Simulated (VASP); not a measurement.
# Absorption of Sr2H3I from time-dependent hybrids, part 3 of 3

Which functionals bind an exciton in Sr2H3I? The cell has space group P-3m1, a computed entry that need not be the common form of this compound. The start is a computed cell from the Materials Project.

VASP 6.6.1, plane waves and PAW; the level of theory is named at each step.

So far. Step 5 (Casida equation on LDA): The lowest excitation lies at 2.252 eV, +5 meV against the direct gap of these orbitals. Peak heights aren't converged with the mesh, least of all at the onset. Step 6 (Orbitals for ground state at HSE06): The run ends at a pressure of -3.23 GPa, with forces up to 0.049 eV/Å.

## Step 7: Ground state at HSE06

This step: HSE06; plane waves and PAW (I, Sr_sv, H) (VASP 6.6.1).

The orbitals come from a self-consistent HSE06 run. A small SIGMA keeps every occupation at zero or full.

INCAR reads:

```
SYSTEM = Sr2H3I
PREC = Accurate
ENCUT = 300
EDIFF = 1E-08
NELM = 100
ISMEAR = 0
SIGMA = 0.01
LREAL = .FALSE.
ALGO = Normal
LHFCALC = .TRUE.
AEXX = 0.25
GGA = PE
HFSCREEN = 0.2
LASPH = .TRUE.
NBANDS = 21
PRECFOCK = Fast
LORBIT = 11
LWAVE = .TRUE.
LCHARG = .FALSE.
KPAR = 2
```

POSCAR reads:

```
Sr2H3I
1.0
    4.2427287671      0.0000000000      0.0000000000
   -2.1213643835      3.6743108937      0.0000000000
    0.0000000000      0.0000000000      7.6827474300
I Sr H
1 2 3
Direct
    0.0000000000      0.0000000000      0.0000000000
    0.6666666700      0.3333333300      0.6786412281
    0.3333333300      0.6666666700      0.3213587719
    0.0000000000      0.0000000000      0.5000000000
    0.6666666700      0.3333333300      0.3595851696
    0.3333333300      0.6666666700      0.6404148304
```

KPOINTS reads:

```
Automatic mesh
0
Gamma
3 3 2
0 0 0
```

Potentials, in the order of the species: I, Sr_sv and H (PBE family, release 64).

The WAVECAR or CHGCAR of an earlier step is read.

On the command line:

```bash
> mpirun -np 4 vasp_std
```

Output:

```text
[banner, memory and clock lines left out]
running    4 mpi-ranks, on    1 nodes
 distrk:  each k-point on    2 cores,    2 groups
 distr:  one band on    1 cores,    2 groups

 POSCAR found type information on POSCAR I SrH
 POSCAR found :  3 types and       6 ions
 LDA part: xc-table for (Slater+PW92), standard interpolation
 [... a notice as in an earlier step ...]

 found WAVECAR, reading the header
  number of bands has changed, file:    21 present:    22
  trying to continue reading WAVECAR, but it might fail
 POSCAR, INCAR and KPOINTS ok, starting setup
 FFT: planning ... GRIDC
 FFT: planning ... GRID_SOFT
 FFT: planning ... GRID
 reading WAVECAR
 random initialization beyond band           21
 the WAVECAR file was read successfully
 initial charge from wavefunction
 entering main loop
       N       E                     dE             d eps       ncg     rms          rms(c)
DAV:   1    -0.225495712235E+02   -0.22550E+02   -0.19123E+00   276   0.767E+00    0.648E+00
DAV:   2    -0.225806355410E+02   -0.31064E-01   -0.15948E-01   326   0.190E+00    0.421E+00
DAV:   3    -0.225698157462E+02    0.10820E-01   -0.13899E-02   344   0.529E-01    0.238E+00
DAV:   4    -0.225667247840E+02    0.30910E-02   -0.61210E-03   312   0.306E-01    0.132E+00
DAV:   5    -0.225663805850E+02    0.34420E-03   -0.21434E-03   382   0.175E-01    0.728E-01
DAV:   6    -0.225664041241E+02   -0.23539E-04   -0.46823E-04   422   0.805E-02    0.409E-01
DAV:   7    -0.225664267044E+02   -0.22580E-04   -0.82042E-05   354   0.379E-02    0.238E-01
DAV:   8    -0.225664347747E+02   -0.80703E-05   -0.12967E-05   384   0.192E-02    0.140E-01
DAV:   9    -0.225664388242E+02   -0.40496E-05   -0.27646E-06   360   0.108E-02    0.828E-02
DAV:  10    -0.225664407200E+02   -0.18958E-05   -0.92317E-07   354   0.672E-03    0.497E-02
DAV:  11    -0.225664417090E+02   -0.98903E-06   -0.34574E-07   346   0.411E-03    0.297E-02
DAV:  12    -0.225664421395E+02   -0.43046E-06   -0.13961E-07   360   0.259E-03    0.177E-02
DAV:  13    -0.225664423467E+02   -0.20725E-06   -0.55195E-08   310   0.163E-03    0.105E-02
DAV:  14    -0.225664424458E+02   -0.99065E-07   -0.24971E-08   290   0.115E-03    0.623E-03
DAV:  15    -0.225664424841E+02   -0.38303E-07   -0.10757E-08   264   0.746E-04    0.367E-03
DAV:  16    -0.225664425038E+02   -0.19671E-07   -0.47998E-09   232   0.509E-04    0.217E-03
DAV:  17    -0.225664425145E+02   -0.10741E-07   -0.31592E-09   232   0.357E-04    0.127E-03
DAV:  18    -0.225664425232E+02   -0.86798E-08   -0.11491E-09   204   0.243E-04
   1 F= -.22566443E+02 E0= -.22566443E+02  d E =-.694513E-48
 writing wavefunctions
```

Run time: 30 s. Hardware: 4 MPI ranks of AMD EPYC 9R45, shared host; peak memory 0.88 GiB.

From OUTCAR (step 7):

```text
   k-points           NKPTS =      6   k-points in BZ     NKDIM =     18   number of bands    NBANDS=     22

   NELECT =      30.0000    total number of electrons

  exchange ACFDT corr.  =         0.00000000  see jH, gK, PRB 81, 115126

 E-fermi :   2.7511

 k-point     1 :       0.0000    0.0000    0.0000
  band No.  band energies     occupation
    ...
     11      -2.4371      2.00000
     12      -0.0345      2.00000
     13       0.0461      2.00000
     14       0.0461      2.00000
     15       2.5637      2.00000
     16       6.3817      0.00000
     17       6.5502      0.00000
     18       6.5502      0.00000
     19       6.6068      0.00000
     20       6.6068      0.00000
    ...

 POSITION                                       TOTAL-FORCE (eV/Angst)
 -----------------------------------------------------------------------------------
      0.00000      0.00000      0.00000        -0.000000      0.000000      0.000000
      2.12136      1.22477      5.21383        -0.000000      0.000000      0.017143
     -0.00000      2.44954      2.46892         0.000000     -0.000000     -0.017143
      0.00000      0.00000      3.84137        -0.000000      0.000000      0.000000
      2.12136      1.22477      2.76260         0.000000     -0.000000     -0.066079
     -0.00000      2.44954      4.92015        -0.000000      0.000000      0.066079
 -----------------------------------------------------------------------------------
    total drift:                               -0.000000      0.000000     -0.000002

  FREE ENERGIE OF THE ION-ELECTRON SYSTEM (eV)
  ---------------------------------------------------
  free  energy   TOTEN  =       -22.5664425232 eV

  energy  without entropy=      -22.5664425232  energy(sigma->0) =      -22.56644252

[... 7 parts as in an earlier step ...]

[... 9 further parts left out ...]
```

The k-mesh is coarse for exact exchange; levels may shift by about 0.1 eV on a finer one. The PAW data sets were made with PBE, which is usual practice but a small mismatch for other functionals.

This step gave:

```yaml
free_energy_toten: -22.57 eV
fermi_energy: 2.751 eV
gap_on_the_k_mesh: 3.047 eV
least_direct_gap_on_the_k_mesh: 3.508 eV
```

## Step 8: Empty bands, functional HSE06

ALGO = Exact diagonalises the converged Hamiltonian in one step, and LOPTICS writes the k-derivatives of the orbitals (WAVEDER), which give the transition dipoles.

INCAR reads:

```
SYSTEM = Sr2H3I
PREC = Accurate
ENCUT = 300
ISMEAR = 0
SIGMA = 0.01
LREAL = .FALSE.
LHFCALC = .TRUE.
AEXX = 0.25
GGA = PE
HFSCREEN = 0.2
LASPH = .TRUE.
NBANDS = 32
PRECFOCK = Fast
ALGO = Exact
NELM = 1
LWAVE = .TRUE.
LCHARG = .FALSE.
LOPTICS = .TRUE.
NEDOS = 1000
CSHIFT = 0.1
```

POSCAR is that of step 7.

KPOINTS is that of step 7.

The WAVECAR or CHGCAR of an earlier step is read.

On the command line:

```bash
> mpirun -np 4 vasp_std
```

Output:

```text
[banner, memory and clock lines left out]
running    4 mpi-ranks, on    1 nodes
[...]
LDA part: xc-table for (Slater+PW92), standard interpolation
 found WAVECAR, reading the header
  number of bands has changed, file:    22 present:    32
  trying to continue reading WAVECAR, but it might fail
 POSCAR, INCAR and KPOINTS ok, starting setup
[...]
reading WAVECAR
 random initialization beyond band           22
 the WAVECAR file was read successfully
 initial charge from wavefunction
 entering main loop
       N       E                     dE             d eps       ncg     rms          rms(c)
DIA:   1    -0.225664425313E+02   -0.22566E+02    0.00000E+00     0   0.000E+00
   1 F= -.22566443E+02 E0= -.22566443E+02  d E =-.635606E-33
 writing wavefunctions
 optical routines
 imaginary and real dielectric function
 recalculating local potential from charge density
 direction            1
 direction            2
 direction            3
```

It took 90 s on 4 MPI ranks; peak memory 1.3 GiB.

Parts of OUTCAR (step 8):

```text
 POSITION                                       TOTAL-FORCE (eV/Angst)
 -----------------------------------------------------------------------------------
      0.00000      0.00000      0.00000         0.000000      0.000000      0.000000
      2.12136      1.22477      5.21383         0.000000      0.000000      0.017173
     -0.00000      2.44954      2.46892        -0.000000      0.000000     -0.017173
      0.00000      0.00000      3.84137         0.000000      0.000000      0.000000
      2.12136      1.22477      2.76260         0.000000      0.000000     -0.066076
     -0.00000      2.44954      4.92015        -0.000000     -0.000000      0.066076
 -----------------------------------------------------------------------------------
    total drift:                               -0.000000     -0.000000      0.000005

  FREE ENERGIE OF THE ION-ELECTRON SYSTEM (eV)
  ---------------------------------------------------
  free  energy   TOTEN  =       -22.5664425313 eV

  energy  without entropy=      -22.5664425313  energy(sigma->0) =      -22.56644253

[... 2 parts as in an earlier step ...]

[... 1 further part left out ...]
[key lines of the parts left out:]
E-fermi :   2.7324
```

## Step 9: Casida equation on HSE06

This step: time-dependent HSE06, Casida form; plane waves and PAW (I, Sr_sv, H) (VASP 6.6.1).

The Casida equation, in the Tamm-Dancoff approximation (ANTIRES = 0), couples the pairs by a local exchange-correlation kernel and by exact exchange, which attracts electron and hole.

INCAR reads:

```
SYSTEM = Sr2H3I
PREC = Accurate
ENCUT = 300
ISMEAR = 0
SIGMA = 0.01
LREAL = .FALSE.
LHFCALC = .TRUE.
AEXX = 0.25
GGA = PE
HFSCREEN = 0.2
LASPH = .TRUE.
NBANDS = 32
PRECFOCK = Fast
ALGO = TDHF
NBANDSO = 4
NBANDSV = 5
OMEGAMAX = 25
NEDOS = 1000
CSHIFT = 0.1
LWAVE = .FALSE.
LCHARG = .FALSE.
ANTIRES = 0
LFXC = .TRUE.
LADDER = .TRUE.
```

POSCAR is that of step 8.

KPOINTS is that of step 8.

The WAVECAR or CHGCAR of an earlier step is read.

On the command line:

```bash
> mpirun -np 4 vasp_std
```

Output:

```text
[banner, memory and clock lines left out]
 POSCAR found type information on POSCAR I SrH
 POSCAR found :  3 types and       6 ions
|                                                                             |
|           W    W    AA    RRRRR   N    N  II  N    N   GGGG   !!!           |
|           W    W   A  A   R    R  NN   N  II  NN   N  G    G  !!!           |
|           W    W  A    A  R    R  N N  N  II  N N  N  G       !!!           |
|           W WW W  AAAAAA  RRRRR   N  N N  II  N  N N  G  GGG   !            |
|           WW  WW  A    A  R   R   N   NN  II  N   NN  G    G                |
|           W    W  A    A  R    R  N    N  II  N    N   GGGG   !!!           |
|                                                                             |
|     The default for ENCUTGWSOFT is different in this version of VASP.       |
|     please manually set ENCUTGWSOFT =200 in the INCAR file.                 |
|                                                                             |

 LDA part: xc-table for (Slater+PW92), standard interpolation
 found WAVECAR, reading the header
 POSCAR, INCAR and KPOINTS ok, starting setup
 FFT: planning ... GRIDC
 FFT: planning ... GRID_SOFT
 FFT: planning ... GRID
 reading WAVECAR
 the WAVECAR file was read successfully
 initial charge from wavefunction
 available memory per node:     68.53 GB, setting MAXMEM to     70174

 The Fermi energy was updated, please check that it is located mid-gap
 values below the HOMO (VB) or above the LUMO (CB) will cause erroneous energies
 E-fermi :   4.1732

 the WAVEDER file was read successfully
 responsefunction array rank=     792
 LDA part: xc-table for (Slater+PW92), standard interpolation

 Doing            0  frequencies on each core in blocks of            0
 parallelization over k-points
 Using distributed matrix
 Using distributed eigensolver
 allocating two-electron 4 orbital integral table    4    5    4    5
 BSE setting up matrix
 available memory per node:     68.44 GB, setting MAXMEM to     70085
 Calculate matrix elements of the BSE Hamiltonian:
 Workload is divided into blocks of two-electron 4 orbital integrals computed in
  parallel.
 Each block/integral has dimensions  of (   4,   5,   4,   5) orbitals
 Total number of blocks/integrals:                  171
 Number of spins:                                     1
 Number of kpoints:                                  18
 Spin channel:                                        1
  Number of blocks of unoccupied bands:               1
  Number of blocks of occupied bands:                 1
 Number of rows/columns of blocks:                   18

                                                        Time (sec)
               Integrals                 Ranks       Real         CPU
  [         1 -         72/       171]     4         0.11        0.00
  [        73 -        144/       171]     4         0.22        0.00
  [       145 -        171/       171]     4         0.27        0.00

[... 3 parts as in an earlier step ...]
```

Run time: 1.8 s. Hardware: 4 MPI ranks; peak memory 0.76 GiB; 5.1 s of CPU time.

Parts of OUTCAR (step 9):

```text
   NELECT =      30.0000    total number of electrons

 E-fermi :   4.1732

[... 8 parts as in an earlier step ...]

[... 2 further parts left out ...]
```

This step gave:

| Quantity | Value |
| --- | --- |
| lowest excitation | 3.410 eV |

The imaginary dielectric function has structure finer than the step of the table below, so its rows give means over 1 eV, whole bins alone (the curve runs from 0 to 25 eV). Peaks (eV: height): xx 3.5: 11.6, 5.9: 20.5, 7.1: 6.56; yy 3.5: 11.6, 5.9: 20.5, 7.1: 6.57; zz 5.8: 12.9, 6.3: 19.5, 8.5: 3.45.

From 4 filled and 5 empty bands alone, without any pair above OMEGAMAX = 25 eV, so strength is missing wherever others contribute; lines are broadened by CSHIFT, which also makes the tail under the first line. The imaginary dielectric function by photon energy; means over each step:

```
photon energy (eV)       xx       yy       zz
                 1   0.0264   0.0264   0.0116
                 2   0.0902   0.0903   0.0306
                 3     2.22     2.22    0.308
                 4     2.53     2.53    0.228
                 5    0.851    0.851     1.61
                 6     8.93     8.93     10.2
                 7     4.12     4.13     2.86
                 8     1.89     1.90     2.03
                 9     1.02     1.07    0.862
                10    0.115    0.115    0.118
                11   0.0381   0.0384   0.0339
                12   0.0221   0.0223   0.0200
                13   0.0147   0.0148   0.0134
                14   0.0105   0.0105  0.00954
                15  0.00781  0.00788  0.00713
                16  0.00605  0.00607  0.00550
                17  0.00478  0.00482  0.00435
                18  0.00386  0.00389  0.00352
                19  0.00317  0.00320  0.00289
                20  0.00265  0.00267  0.00240
                21  0.00224  0.00225  0.00203
                22  0.00191  0.00192  0.00173
```

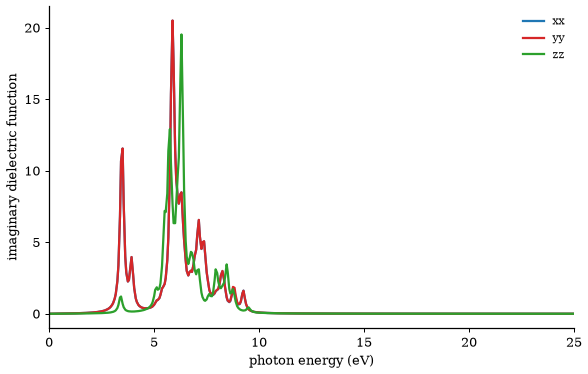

Imaginary dielectric function, plotted against photon energy.

Some of the lowest 40 states alone, with states under 2.5 meV apart joined, scaled to the strongest line shown. Lines of the exciton spectrum (strongest = 100):

```csv
position (eV),lines merged,oscillator strength
3.410,1,4.7
3.472,2,100
3.723,1,0.0
3.826,2,0.0
3.933,2,27
4.441,2,0.0
5.091,3,4.5
5.119,2,2.3
5.165,1,0.0
5.386,2,5.0
5.447,2,0.0
5.470,1,0.0
5.499,1,19
5.713,2,0.0
5.721,1,0.0
5.727,1,43
5.737,2,1.6
5.839,2,63
5.842,2,0.0
5.851,1,11
5.858,2,0.0
```

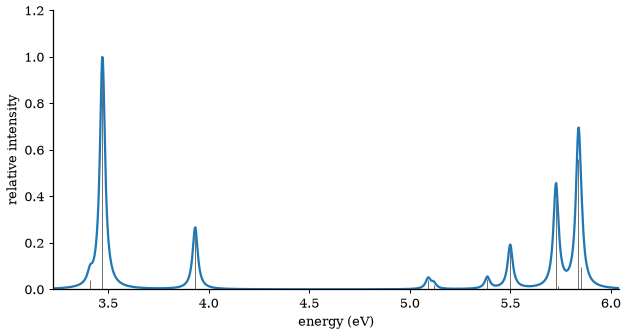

The exciton spectrum, broadened with Lorentzians of width 0.031 eV; bars mark the lines.

The lowest excitation lies at 3.410 eV, -98 meV against the direct gap of these orbitals, a distance that this coarse mesh makes far too large. Peak heights aren't converged with the mesh, least of all at the onset.

## Step 10: Summary

This step: time-dependent LDA, HSE06; plane waves and PAW (VASP 6.6.1).

Derived from the runs above.

Cost is wall time times ranks on a shared host, for this step alone, without the steps before it. Excitations by level:

```csv
level,first excitation (eV),cost (core minutes)
Casida equation on LDA,2.252,0.07
Casida equation on HSE06,3.41,0.12
```

## Step 11: Outcome

```json
{
 "Casida equation on LDA": "lowest vertical excitation 2.252 eV; direct gap 2.247 eV",
 "Casida equation on HSE06": "lowest vertical excitation 3.410 eV; direct gap 3.508 eV"
}
```

Time-dependent HSE06 puts the lowest vertical singlet excitation at 3.410 eV, 0.10 eV below the direct gap of 3.508 eV; the states within 10 meV of it carry 5 % of the strength of the strongest such group among the lowest 40 states. The LDA kernel binds nothing: its lowest excitation, 2.252 eV, sits at the direct gap of 2.247 eV. The binding energy was not obtained: in a well-screened crystal the exciton spreads over many cells, and on this mesh its distance from the gap is set by the mesh and is far too large. On such a mesh the heights of single peaks aren't converged either. For the hybrids, on a mesh this coarse most of the distance from the gap can come from the q = 0 term of the exact exchange, which falls with the number of k points, so it doesn't show which functional binds an exciton. These are vertical excitations; an indirect gap can lie lower. Direct gaps by functional: 2.247 eV at LDA and 3.508 eV at HSE06. Exact exchange widens them. Only the bands set by NBANDSO and NBANDSV form pairs, and any pair above OMEGAMAX = 25 eV is dropped, so the spectrum is that of this window; the window can cut degenerate bands, and the ratio of directions in the curves is that of the window, not of the crystal. Spin-orbit coupling is left out; with I and Sr in the cell it can split or shift band edges, by an amount that depends on which atoms form them and isn't tested here. The given cell is kept, although it stands at -3.2 GPa at LDA and ENCUT = 300 eV, which holds the mismatch of the given cell with this functional and any basis-set error; the relaxation of the atoms, at LDA and ENCUT = 400 eV, gave -3.2 GPa. Not tabulated here, as repeats of values shown or as unfit to read for their mesh, reference level or band range: gaps (empty bands, relaxation); eps2 curves (empty bands); eps1 curves and static values (Casida equation, empty bands); line lists of runs without attraction (Casida equation); exciton binding energies (Casida equation).

[Lines on the potential files, build, host, timing and source positions are cut from VASP's logs without a mark.]

[Logs are printed without paths, hosts, clocks, repeated set-up lines and the standing remarks that a program may print on its own settings, such as how far it seeks lower states.]

[Hosts, paths, dates, database ids (printed as entryN), source tags and the programs' standing remarks are cut or masked in the printed files.]

[Pressures printed for these runs are not shown converged in the cutoff: they can be off by several GPa and have the wrong sign.]

[In band tables of VASP the shares of atoms and orbitals are scaled to a sum of 1 inside the atoms' spheres.]
